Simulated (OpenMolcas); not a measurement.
# Mn⁴⁺: multiconfigurational calculation

Mn⁴⁺, among 4 point charges of −2.5 e at 2.04 Å, tetrahedron (Td), whose field is part of the energies. Computed at this level: state-averaged CASSCF, active space 3 electrons in the shell 3d, basis ANO-RCC-VDZP, DKH2 scalar Hamiltonian, spin-orbit coupling by RASSI with atomic mean-field integrals (OpenMolcas).

The input:
```
&GATEWAY
Coord
1

Mn 0.0 0.0 0.0
Basis=ANO-RCC-VDZP
Group=NoSym
NoMove
AngMom=0.0 0.0 0.0
AMFI
XField
4 Angstrom 0
1.177795 1.177795 1.177795 -2.500000
1.177795 -1.177795 -1.177795 -2.500000
-1.177795 1.177795 -1.177795 -2.500000
-1.177795 -1.177795 1.177795 -2.500000
&SEWARD
&RASSCF
FileOrb=start.orb
Symmetry=1
Spin=4
nActEl=3 0 0
Inactive=9
Ras2=5
CIRoot=10 10 1
SDav=10
CIMx=300
Iter=120 100
PrWF=0.3
OrbListing=Nothing
MaxOrb=0
>>> COPY $Project.JobIph JOB001
&RASSCF
FileOrb=start.orb
Symmetry=1
Spin=2
nActEl=3 0 0
Inactive=9
Ras2=5
CIRoot=40 40 1
SDav=40
CIMx=300
Iter=120 100
PrWF=0.3
OrbListing=Nothing
MaxOrb=0
>>> COPY $Project.JobIph JOB002
&RASSI
NrOfJobIphs=2 10 40
1 2 3 4 5 6 7 8 9 10
1 2 3 4 5 6 7 8 9 10 11 12 13 14 15 16 17 18 19 20 21 22 23 24 25 26 27
28 29 30 31 32 33 34 35 36 37 38 39 40
IphNames
JOB001
JOB002
EJob
SpinOrbit
DIPRint=1.0
SOCoupling=1000.0
Subsets=2
Property=9
'ANGMOM' 1 'ANGMOM' 2 'ANGMOM' 3 'MLTPL  1' 1 'MLTPL  1' 2 'MLTPL  1' 3
'AMFI' 1 'AMFI' 2 'AMFI' 3
SOProperty=3
'ANGMOM' 1 'ANGMOM' 2 'ANGMOM' 3
```

The file start.orb holds starting orbitals from an earlier step. A driver script formed the levels outside the program, from RASSI's spin-orbit matrix and the active-space energies, averaged over the components of each term or state.

Hardware: 1 thread of Intel Xeon (Granite Rapids), 64 GiB of memory available, shared host.

Run as:
```bash
OMP_NUM_THREADS=1 MOLCAS_MEM=1689 MOLCAS_PROJECT=a pymolcas a.inp > a.log  # once for each step of the input, in one work folder
```

The program's output (extracts):
```
--- SEWARD ---
Basis set label: MN.ANO-RCC...5S4P2D1F.

      Electronic valence basis set:
      ------------------
      Associated Effective Charge  25.000000 au
      Associated Actual Charge     25.000000 au
      Nuclear Model: Point charge

      Shell  nPrim  nBasis  Cartesian Spherical Contaminant
         s      21       5        X
         p      15       4        X
         d      10       2                 X
         f       6       1                 X
                  Relativistic Douglas-Kroll-Hess integrals:
                    - DKH order of Hamiltonian: 2
                    - DKH order of Properties : 0
                  Atomic mean-field integrals
--- RASSCF ---
Wave function specifications:
      -----------------------------

      Number of closed shell electrons          18
      Number of electrons in active shells       3
      Max number of holes in RAS1 space          0
      Max nr of electrons in RAS3 space          0
      Number of inactive orbitals                9
      Number of active orbitals                  5
      Number of secondary orbitals              20
      Spin quantum number                      1.5
      State symmetry                             1
Orbital specifications:
      -----------------------

      Symmetry species                           1
                                                 a
      Frozen orbitals                            0
      Inactive orbitals                          9
      Active orbitals                            5
      RAS1 orbitals                              0
      RAS2 orbitals                              5
      RAS3 orbitals                              0
      Secondary orbitals                        20
      Deleted orbitals                           0
      Number of basis functions                 34
      Number of CSFs                            10
      Number of root(s) required                10
      Iter CI   SX   CI       RASSCF       Energy    max ROT     max BLB   max BLB  Level Ln srch  Step   QN
          iter iter root      energy       change     param      element    value   shift minimum  type update
 Nr of preliminary CI iterations:   1
      Total energies have been shifted. Add                -1000.00 au
        1   1    7    0  -163.49262896    0.00E+00  -2.33E-01*   7  20 1 -5.90E-01*  0.00   0.00    SX    NO
        2   1    7    0  -163.88803922   -3.95E-01*  3.86E-02    8  21 1  2.07E-01*  0.00   0.00    SX    NO
        3   1    6    0  -163.90098303   -1.29E-02*  2.61E-02    7  20 1 -4.30E-02*  0.00   0.00    SX    NO
        4   1    6    0  -163.90288985   -1.91E-03* -1.13E-02    9  22 1  2.35E-02*  0.00   0.00    SX    NO
        5   1    6    0  -163.90327920   -3.89E-04* -3.60E-03    9  22 1 -1.06E-02*  0.00   0.67    QN   YES
        6   1    5    0  -163.90340462   -1.25E-04* -1.77E-04    9  22 1 -2.99E-04*  0.00   1.03    QN   YES
        7   1    4    0  -163.90340478   -1.53E-07*  7.60E-05    8  21 1  5.24E-05   0.00   0.82    QN   YES
        8   1    4    0  -163.90340479   -1.41E-08*  5.85E-06    9  10 1  8.19E-06   0.00   0.96    QN   YES
        9   1    3    0  -163.90340479   -1.93E-10   9.27E-07    9  10 1  2.69E-06   0.00   1.10    QN   YES
      Convergence after  9 iterations
       10   1    3    0  -163.90340479   -8.87E-12   9.27E-07    7  11 1  3.30E-07   0.00   1.10    QN   YES
      Natural orbitals and occupation numbers for root  1
      sym 1:   0.016139   0.983861   0.983861   0.016139   1.000000
      Natural orbitals and occupation numbers for root  2
      sym 1:   0.034385   0.965615   1.000000   0.034385   0.965615
      Natural orbitals and occupation numbers for root  3
      sym 1:   1.000000   0.046741   0.046741   0.953259   0.953259
::    RASSCF root number  1 Total energy:  -1163.93406502
::    RASSCF root number  2 Total energy:  -1163.93406502
::    RASSCF root number  3 Total energy:  -1163.93406502
::    RASSCF root number  4 Total energy:  -1163.92966380
::    RASSCF root number  5 Total energy:  -1163.92966380
::    RASSCF root number  6 Total energy:  -1163.92966380
::    RASSCF root number  7 Total energy:  -1163.92419154
::    RASSCF root number  8 Total energy:  -1163.83955664
::    RASSCF root number  9 Total energy:  -1163.83955664
::    RASSCF root number 10 Total energy:  -1163.83955664
--- RASSCF ---
Wave function specifications:
      -----------------------------

      Number of closed shell electrons          18
      Number of electrons in active shells       3
      Max number of holes in RAS1 space          0
      Max nr of electrons in RAS3 space          0
      Number of inactive orbitals                9
      Number of active orbitals                  5
      Number of secondary orbitals              20
      Spin quantum number                      0.5
      State symmetry                             1
Orbital specifications:
      -----------------------

      Symmetry species                           1
                                                 a
      Frozen orbitals                            0
      Inactive orbitals                          9
      Active orbitals                            5
      RAS1 orbitals                              0
      RAS2 orbitals                              5
      RAS3 orbitals                              0
      Secondary orbitals                        20
      Deleted orbitals                           0
      Number of basis functions                 34
      Number of CSFs                            40
      Number of root(s) required                40
      Iter CI   SX   CI       RASSCF       Energy    max ROT     max BLB   max BLB  Level Ln srch  Step   QN
          iter iter root      energy       change     param      element    value   shift minimum  type update
 Nr of preliminary CI iterations:   1
      Total energies have been shifted. Add                -1000.00 au
        1   1    5    0  -163.77010118    0.00E+00   1.49E-02   13  26 1 -1.21E-02*  0.00   0.00    SX    NO
        2   1    5    0  -163.77075858   -6.57E-04* -4.55E-03    9  22 1 -1.16E-02*  0.00   0.00    SX    NO
        3   1    5    0  -163.77083854   -8.00E-05*  2.20E-03    9  22 1  4.57E-03*  0.00   0.00    SX    NO
        4   1    5    0  -163.77085505   -1.65E-05*  9.97E-04    9  22 1 -2.14E-03*  0.00   0.00    SX    NO
        5   1    5    0  -163.77085861   -3.57E-06*  3.16E-04    9  22 1  9.87E-04*  0.00   0.68    QN   YES
        6   1    4    0  -163.77085960   -9.82E-07* -4.86E-06    9  22 1  3.45E-06   0.00   1.00    QN   YES
        7   1    3    0  -163.77085960   -3.71E-11   1.23E-06   13  18 1  8.46E-07   0.00   0.76    QN   YES
      Convergence after  7 iterations
        8   1    3    0  -163.77085960   -3.41E-12   1.23E-06    9  10 1 -1.65E-07   0.00   0.76    QN   YES
      Natural orbitals and occupation numbers for root  1
      sym 1:   0.443593   0.337231   1.116380   0.684409   0.418387
      Natural orbitals and occupation numbers for root  2
      sym 1:   1.116380   0.462244   0.684409   0.355881   0.381087
      Natural orbitals and occupation numbers for root  3
      sym 1:   0.806246   0.539288   0.672274   0.494946   0.487245
::    RASSCF root number  1 Total energy:  -1163.83935734
::    RASSCF root number  2 Total energy:  -1163.83935734
::    RASSCF root number  3 Total energy:  -1163.83917938
::    RASSCF root number  4 Total energy:  -1163.83917938
::    RASSCF root number  5 Total energy:  -1163.83917938
::    RASSCF root number  6 Total energy:  -1163.83782534
::    RASSCF root number  7 Total energy:  -1163.83782534
::    RASSCF root number  8 Total energy:  -1163.83782534
::    RASSCF root number  9 Total energy:  -1163.83656202
::    RASSCF root number 10 Total energy:  -1163.81011625
::    RASSCF root number 11 Total energy:  -1163.81011625
::    RASSCF root number 12 Total energy:  -1163.81011625
::    RASSCF root number 13 Total energy:  -1163.80869913
::    RASSCF root number 14 Total energy:  -1163.80869913
::    RASSCF root number 15 Total energy:  -1163.80869913
::    RASSCF root number 16 Total energy:  -1163.80790355
::    RASSCF root number 17 Total energy:  -1163.80790355
::    RASSCF root number 18 Total energy:  -1163.80771358
::    RASSCF root number 19 Total energy:  -1163.80771358
::    RASSCF root number 20 Total energy:  -1163.80771358
::    RASSCF root number 21 Total energy:  -1163.80381144
::    RASSCF root number 22 Total energy:  -1163.80381144
::    RASSCF root number 23 Total energy:  -1163.80381144
::    RASSCF root number 24 Total energy:  -1163.79665997
::    RASSCF root number 25 Total energy:  -1163.79665997
::    RASSCF root number 26 Total energy:  -1163.79562407
::    RASSCF root number 27 Total energy:  -1163.79562407
::    RASSCF root number 28 Total energy:  -1163.79562407
::    RASSCF root number 29 Total energy:  -1163.71799966
::    RASSCF root number 30 Total energy:  -1163.71799966
--- RASSI ---
SPIN-FREE ENERGIES:
  (Shifted by EMIN (a.u.) =      -1163.9340650164)

 SF State       Relative EMIN(au)   Rel lowest level(eV)    D:o, cm**(-1)      L_eff

     1             0.0000000000        0.0000000000              0.0000         3.0
     2             0.0000000000        0.0000000000              0.0000         3.0
     3             0.0000000000        0.0000000000              0.0000         3.0
     4             0.0044012181        0.1197632462            965.9557         3.0
     5             0.0044012181        0.1197632462            965.9557         3.0
     6             0.0044012181        0.1197632462            965.9557         3.0
     7             0.0098734774        0.2686710078           2166.9778         3.0
     8             0.0945083739        2.5717038656          20742.1905         1.0
     9             0.0945083739        2.5717038656          20742.1905         1.0
    10             0.0945083739        2.5717038656          20742.1905         1.0
    11             0.0947076777        2.5771271994          20785.9327         4.0
    12             0.0947076777        2.5771271994          20785.9327         4.0
    13             0.0948856314        2.5819695664          20824.9890         4.0
    14             0.0948856314        2.5819695664          20824.9890         4.0
    15             0.0948856314        2.5819695664          20824.9890         4.0
    16             0.0962396811        2.6188151335          21122.1685         4.0
    17             0.0962396811        2.6188151335          21122.1685         4.0
    18             0.0962396811        2.6188151335          21122.1685         4.0
    19             0.0975029967        2.6531917042          21399.4343         4.0
    20             0.1239487626        3.3728176543          27203.6090         3.0
    21             0.1239487626        3.3728176543          27203.6090         3.0
    22             0.1239487626        3.3728176543          27203.6090         3.0
    23             0.1253658914        3.4113796917          27514.6328         5.0
    24             0.1253658914        3.4113796917          27514.6328         5.0
    25             0.1253658914        3.4113796917          27514.6328         5.0
    26             0.1261614672        3.4330284129          27689.2415         4.9
    27             0.1261614672        3.4330284129          27689.2415         4.9
    28             0.1263514357        3.4381977191          27730.9348         4.9
    29             0.1263514357        3.4381977191          27730.9348         4.9
    30             0.1263514357        3.4381977191          27730.9348         4.9
    31             0.1302535786        3.5443804374          28587.3561         4.0
    32             0.1302535786        3.5443804374          28587.3561         4.0
    33             0.1302535786        3.5443804374          28587.3561         4.0
    34             0.1374050425        3.7389816843          30156.9211         2.1
    35             0.1374050425        3.7389816843          30156.9211         2.1
    36             0.1384409495        3.7671701494          30384.2764         2.3
    37             0.1384409495        3.7671701494          30384.2764         2.3
    38             0.1384409495        3.7671701494          30384.2764         2.3
    39             0.2160653537        5.8794377928          47420.8638         3.0
    40             0.2160653537        5.8794377928          47420.8638         3.0
Eigenvalues of complex Hamiltonian:
   -----------------------------------
  (Shifted by EMIN (a.u.) =      -1163.9340650164)

 SO State       Relative EMIN(au)   Rel lowest level(eV)    D:o, cm**(-1)     J-value

     1            -0.0026098065        0.0000000000              0.0000         1.5
     2            -0.0026098065        0.0000000000              0.0000         1.6
     3            -0.0026098065        0.0000000000              0.0000         1.6
     4            -0.0026098065        0.0000000000              0.0000         1.6
     5            -0.0017401741        0.0236639046            190.8623         2.1
     6            -0.0017401741        0.0236639046            190.8623         2.1
     7             0.0000717402        0.0729686045            588.5315         2.5
     8             0.0000717402        0.0729686045            588.5315         2.6
     9             0.0000717402        0.0729686045            588.5315         2.5
    10             0.0000717402        0.0729686045            588.5315         2.6
    11             0.0019585029        0.1243100331           1002.6280         3.2
    12             0.0019585029        0.1243100331           1002.6280         3.2
    13             0.0037732857        0.1736927889           1400.9268         2.6
    14             0.0037732857        0.1736927889           1400.9268         2.7
    15             0.0037732857        0.1736927889           1400.9268         2.6
    16             0.0037732857        0.1736927889           1400.9268         2.6
    17             0.0037744758        0.1737251720           1401.1880         2.6
    18             0.0037744758        0.1737251720           1401.1880         2.6
    19             0.0052385153        0.2135637174           1722.5075         3.2
    20             0.0052385153        0.2135637174           1722.5075         3.2
    21             0.0059240160        0.2322171394           1872.9575         3.9
    22             0.0059240160        0.2322171394           1872.9575         3.9
    23             0.0059240160        0.2322171394           1872.9575         2.9
    24             0.0059240160        0.2322171394           1872.9575         2.9
    25             0.0107682526        0.3640355337           2936.1446         3.0
    26             0.0107682526        0.3640355337           2936.1446         3.6
    27             0.0107682526        0.3640355337           2936.1446         3.6
    28             0.0107682526        0.3640355337           2936.1446         3.0
    29             0.0926978967        2.5934547249          20917.6230         0.4
    30             0.0926978967        2.5934547249          20917.6230         0.4
    31             0.0933573689        2.6113998775          21062.3604         1.5
    32             0.0933573689        2.6113998775          21062.3604         1.5
    33             0.0933573689        2.6113998775          21062.3604         1.4
    34             0.0933573689        2.6113998775          21062.3604         1.4
    35             0.0934225941        2.6131747460          21076.6757         2.8
    36             0.0934225941        2.6131747460          21076.6757         2.8
    37             0.0935784676        2.6174162805          21110.8860         2.6
    38             0.0935784676        2.6174162805          21110.8860         2.6
    39             0.0935784676        2.6174162805          21110.8860         2.9
    40             0.0935784676        2.6174162805          21110.8860         2.9
    41             0.0951120958        2.6591484292          21447.4785         2.9
Weights of the five most important spin-orbit-free states for each spin-orbit state.

 SO State  Total energy (au)           Spin-free states, spin, and weights
 -------------------------------------------------------------------------------------------------------
    1        -0.002610       3 1.5  0.3808    2 1.5  0.2675    1 1.5  0.2117    4 1.5  0.0555    5 1.5  0.0414
    2        -0.002610       1 1.5  0.3638    2 1.5  0.2878    3 1.5  0.2085    5 1.5  0.0590    6 1.5  0.0521
    3        -0.002610       3 1.5  0.3328    2 1.5  0.2911    1 1.5  0.2361    4 1.5  0.0620    6 1.5  0.0384
    4        -0.002610       1 1.5  0.3351    2 1.5  0.3003    3 1.5  0.2246    6 1.5  0.0518    5 1.5  0.0454
    5        -0.001740       1 1.5  0.3193    3 1.5  0.3193    2 1.5  0.3193    6 1.5  0.0139    5 1.5  0.0139
    6        -0.001740       3 1.5  0.3193    2 1.5  0.3193    1 1.5  0.3193    6 1.5  0.0139    5 1.5  0.0139
    7         0.000072       3 1.5  0.4610    1 1.5  0.2635    2 1.5  0.1016    6 1.5  0.0660    4 1.5  0.0551
    8         0.000072       2 1.5  0.4735    1 1.5  0.2207    3 1.5  0.1320    5 1.5  0.0626    4 1.5  0.0585
    9         0.000072       1 1.5  0.3455    2 1.5  0.3070    3 1.5  0.1737    6 1.5  0.0671    5 1.5  0.0555
   10         0.000072       3 1.5  0.3348    1 1.5  0.2719    2 1.5  0.2195    4 1.5  0.0649    5 1.5  0.0591
   11         0.001959       2 1.5  0.2931    1 1.5  0.2931    3 1.5  0.2931    4 1.5  0.0400    6 1.5  0.0400
   12         0.001959       1 1.5  0.2931    2 1.5  0.2931    3 1.5  0.2931    5 1.5  0.0400    4 1.5  0.0400
```

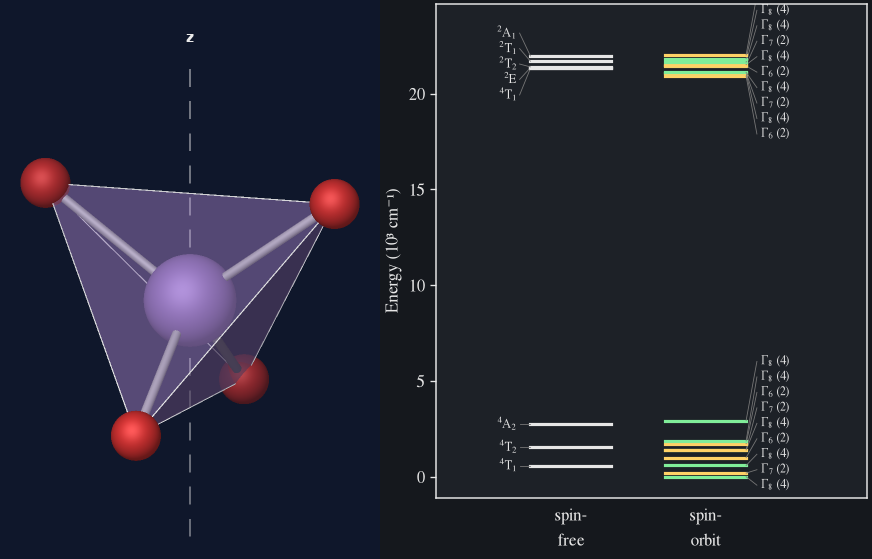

Figure 1. Mn⁴⁺ (3d³) among 4 point charges of −2.5 e at 2.04 Å, arranged as: tetrahedron (Td), with its levels. Labels give the representation in O, Td, D4 or D3 as the site allows (double group for half-integer spin) where it could be assigned and, in brackets, the degeneracy; spin-free states, where drawn, share the zero of the spin-orbit levels. The ground level is Γ₈, 4-fold degenerate, 100 % from states of spin multiplicity 4. The next level lies at 191 cm⁻¹ (Γ₇). The lowest spin-free state is ⁴T₁, from the free-ion F term; of the same spin there follow at 966 cm⁻¹ (⁴T₂), 2,170 cm⁻¹ (⁴A₂) and 20,700 cm⁻¹ (⁴T₁) above it. A ligand-field fit to the spin-free states gives |10Dq| = 1,210 cm⁻¹, B = 1,330 and C = 5,010 cm⁻¹ (rms misfit 30 cm⁻¹).

Summary:

- outcome: converged
- energy of the lowest spin-free term: −1163.93407 hartree
- energy of the lowest spin-orbit level: −1163.93667 hartree
- largest spread among components of a term: 0.0 cm⁻¹
- wall time: 7.1 s

Remarks:

Without dynamic correlation the splittings between terms come out too large, often by 20 to 50 %. Caveats: point charges lack covalency, field too small at true ligand charges.
